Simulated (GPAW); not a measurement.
**Energy-loss spectra of Cu3N at finite momentum**

What would EELS show for Cu3N at finite q? The cell comes from an older database entry, whose edges can differ from later determinations, mostly by under a per cent.

Main program and level: GPAW 26.7.0; DFT, PBE, plane-wave PAW (GPAW data sets), scalar-relativistic, RPA, finite momentum transfer.

The database entry behind the starting cell differs from later determinations by our own check (0.1 to 0.3 % short, probably kX units), so it need not match the best structure at ambient conditions.

## (1) Set-up

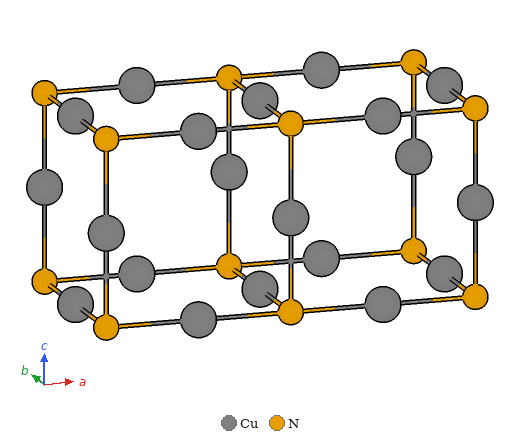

The cell as given, slightly off an axis (copper grey, nitrogen orange). 2×1×1 cells are drawn. Some periodic images of atoms are drawn too.

Structure file:

```cif
data_structure
_symmetry_space_group_name_H-M 'P 1'
_symmetry_Int_Tables_number 1
_cell_length_a 3.8070
_cell_length_b 3.8070
_cell_length_c 3.8070
_cell_angle_alpha 90.000
_cell_angle_beta 90.000
_cell_angle_gamma 90.000
_cell_volume 55.18
loop_
_atom_site_label
_atom_site_type_symbol
_atom_site_fract_x
_atom_site_fract_y
_atom_site_fract_z
_atom_site_occupancy
Cu1 Cu 0.00000 0.00000 0.50000 1
Cu2 Cu 0.00000 0.50000 0.00000 1
Cu3 Cu 0.50000 0.00000 0.00000 1
N4 N 0.00000 0.00000 0.00000 1
```

## (2) Bands for the response

The response needs many more empty bands than the density does.

This step: DFT, PBE, plane-wave PAW (GPAW data sets), scalar-relativistic, bands at fixed density (GPAW 26.7.0).

nscf.py reads:

```python
from ase.dft.bandgap import bandgap
from gpaw import GPAW, FermiDirac

calc = GPAW('gs.gpw').fixed_density(kpts={'size': (8, 8, 8), 'gamma': True}, nbands=66, convergence={'bands': 60},
                                    occupations=FermiDirac(0.001), txt='nscf.txt')
print('gap (eV)', bandgap(calc, output=None)[0])
print('direct gap (eV)', bandgap(calc, direct=True, output=None)[0])
print('top band over the Fermi level (eV)', min(calc.get_eigenvalues(kpt=k)[59] for k in range(len(calc.get_ibz_k_points()))) - calc.get_fermi_level())
calc.write('full.gpw', mode='all')
```

Launch:

```
$ OMP_NUM_THREADS=1 python nscf.py
```

Numbers of over 12 decimals in the logs are rounded to 6 here.

Output:

```text
Diagonalizing LCAO Hamiltonian
Converting LCAO to pw mode
convergence criteria:
- Maximum integral of absolute [eigenst]ate change: 4e-08 eV^2 / valence electron
maximum number of iterations: 150

SCF iterations
|iter     |      energy | eigst |  dens |
|iter:   1||             | +3.39 |       |
|iter:   2||             | +2.15 |       |
|iter:   3||             | +0.81 |       |
[...]
|iter:  25||             | -7.17 |       |
|iter:  26||             | -7.23 |       |
|iter:  27||             | -7.56c|       |
SCF steps: 27
  __  _  _
 | _ |_)|_||  |
 |__||  | ||/\| - 26.7.0

Versions:
  Python: 3.12.14
  ASE:    3.29.0
  Numpy:  2.5.5
  Scipy:  1.18.1
  Libxc:  7.0.0

Input parameters:
  mode=PW(ecut=500.0),
  convergence={'bands': 60},
  gpts=array([20, 20, 20]),
  kpts=MonkhorstPack(size=(8, 8, 8), gamma=True),
  maxiter=150,
  nbands=66,
  occupations=Occupations(name='fermi-dirac', width=0.001, fixmagmom=False),
  parallel={},
  xc=XC(name='PBE')

--- standard output ---
gap (eV) 0.166211
direct gap (eV) 0.706790
top band over the Fermi level (eV) 39.617521
```

Elapsed: 94 s, on 1 thread of Arm Neoverse V1, shared host; peak memory 0.21 GiB.

This step gave:

- gap on the k-mesh: 0.1662 eV
- direct gap on the mesh: 0.7068 eV

## (3) Loss at finite momentum

The inverse dielectric function at finite momentum is what electrons and inelastic X-rays measure.

This step: DFT, PBE, plane-wave PAW (GPAW data sets), scalar-relativistic, RPA, finite momentum transfer (GPAW 26.7.0).

eels.py reads:

```python
import numpy as np
from gpaw.response.df import DielectricFunction

df = DielectricFunction('full.gpw', frequencies={'type': 'nonlinear', 'domega0': 0.03, 'omega2': 8},
                        ecut=50,
                        eta=0.15,
                        nbands=60,
                        txt='df.txt')
for i, q_c in enumerate([[0.1250000000, 0.0000000000, 0.0000000000], [0.2500000000, 0.0000000000, 0.0000000000], [0.3750000000, 0.0000000000, 0.0000000000]]):
    df.get_eels_spectrum(xc='RPA', q_c=np.array(q_c), filename=f'eels_{i}.csv')
```

Launch:

```
$ OMP_NUM_THREADS=1 python eels.py
```

Output:

```text
Using integrator: PointIntegrator
NonLinearFrequencyDescriptor(from 0.000 to 61.537 eV, 491 points)
Nonperiodic BCs:  [False False False]
Using integrator: PointIntegrator
NonLinearFrequencyDescriptor(from 0.000 to 61.537 eV, 491 points)
Nonperiodic BCs:  [False False False]

Calculating chi0 body with:
    Ground state adapter containing:
    Number of spins: 1
    Number of kpoints: 512
    Number of irreducible kpoints: 35
    Number of completely occupied states: 19
    Number of partially occupied states: 19

    Linear response parametrization:
    q_c: [0.125, 0.0, 0.0]
    Number of frequency points: 491
    Planewave cutoff: 50.0
    Number of bands: 60
    Number of planewaves: 41
    Broadening (eta): 0.15

Integrating chi0 body.

Symmetries of q_c:
    Direct symmetries (Uq -> q): 8
    Indirect symmetries (TUq -> q): 0
In total 8 allowed symmetries.

120 groups of equivalent kpoints. 76.5625% reduction.

Integral kind: spectral function
```

Wall time 33 s (1 thread); peak memory 0.28 GiB.

Read-outs, printed or worked out from the files:

| Item | Value |
| --- | --- |
| centre of weight of the strongest loss peak in the window | 15.63 eV |

The loss function −Im 1/ε(q,E) has structure finer than the step of the table below, so its rows give means over 2 eV, whole bins alone (the curve runs from 0 to 36 eV). Peaks (eV: height): q = 0.21 Å⁻¹ 16.2: 1.50, 24.2: 0.968; q = 0.41 Å⁻¹ 16.2: 1.25, 24.0: 0.937; q = 0.62 Å⁻¹ 15.1: 1.21, 24.2: 0.901.

The momentum lies along (1.00, 0.00, 0.00); sum at mesh points, not converged in k. Loss function −Im 1/ε(q,E) against energy loss; means over each step:

| energy loss (eV) | q = 0.21 Å⁻¹ | q = 0.41 Å⁻¹ | q = 0.62 Å⁻¹ |
| --- | --- | --- | --- |
| 2 | 0.0558 | 0.0345 | 0.0199 |
| 4 | 0.149 | 0.139 | 0.112 |
| 6 | 0.210 | 0.213 | 0.216 |
| 8 | 0.296 | 0.278 | 0.245 |
| 10 | 0.392 | 0.383 | 0.367 |
| 12 | 0.674 | 0.650 | 0.625 |
| 14 | 0.941 | 0.869 | 0.766 |
| 16 | 1.28 | 1.13 | 0.973 |
| 18 | 0.777 | 0.741 | 0.659 |
| 20 | 0.610 | 0.629 | 0.637 |
| 22 | 0.700 | 0.698 | 0.683 |
| 24 | 0.866 | 0.852 | 0.829 |
| 26 | 0.767 | 0.763 | 0.754 |
| 28 | 0.691 | 0.678 | 0.663 |
| 30 | 0.615 | 0.609 | 0.599 |
| 32 | 0.567 | 0.568 | 0.559 |
| 34 | 0.576 | 0.582 | 0.581 |

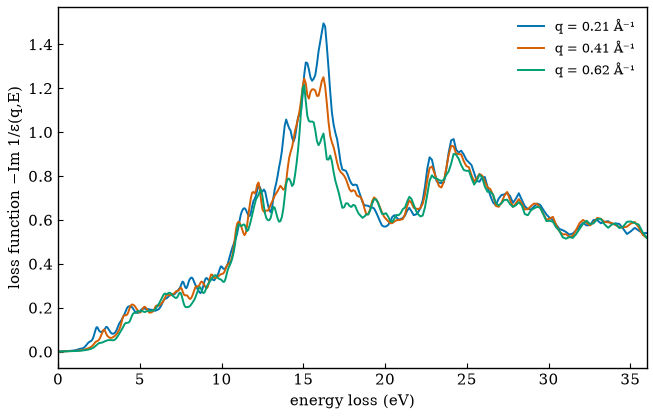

Loss function −Im 1/ε(q,E) against energy loss.

## (4) What came out

```yaml
centre_of_weight_of_the_strongest_loss_peak_in_the_window: 15.6 eV
```

What this shows: At q = 0.21 Å⁻¹ the loss function has distinct maxima near 14.0 eV, 15.2 eV, 16.3 eV and 24.1 eV. Heights and fine structure depend on the k-mesh and the broadening typed. The window ends at 36 eV, and stronger loss can lie above it. Excitons are missing, and the PBE gap sets the onset of loss too low as a rule.

[Machine, clock and banner lines and Python warnings are left out of the logs.]

[Logs are printed without paths, hosts, clocks, repeated set-up lines and the standing remarks that a program may print on its own settings, such as how far it seeks lower states.]

[Hosts, paths, dates, database ids (printed as entryN), source tags and the programs' standing remarks are cut or masked in the printed files.]
